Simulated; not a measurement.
# How the atoms sit in Mn₂N

Mn₂N in the orthorhombic space group Pbcn; a = 4.321 Å, b = 5.437 Å and c = 4.724 Å. This is the relaxed structure, by PBEsol.

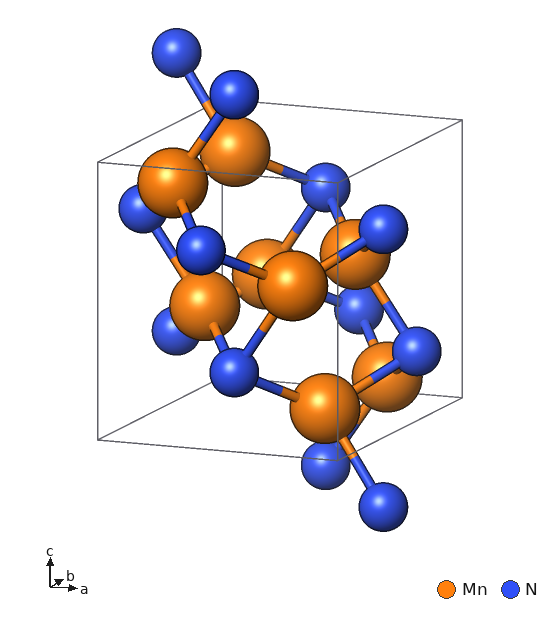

The frame is the conventional cell. Atoms beyond the cell are drawn where they complete the neighbours of those inside.

Each Mn has three N neighbours, 1.89–1.93 Å away. Each N is bound to six Mn. The bonds link all atoms into one three-dimensional net.

The conventional cell holds 4 formula units in 111.0 Å³, which makes a density of 7.42 g/cm³. Whether Mn₂N takes this structure at room conditions isn't tested here.

The run (cell relaxation, PBEsol, spin-polarised, Mn2N, 12 atoms, k-mesh 9×7×8, cutoff 420 eV) took 7.2 min on 4 threads of Arm Neoverse V1, shared host.
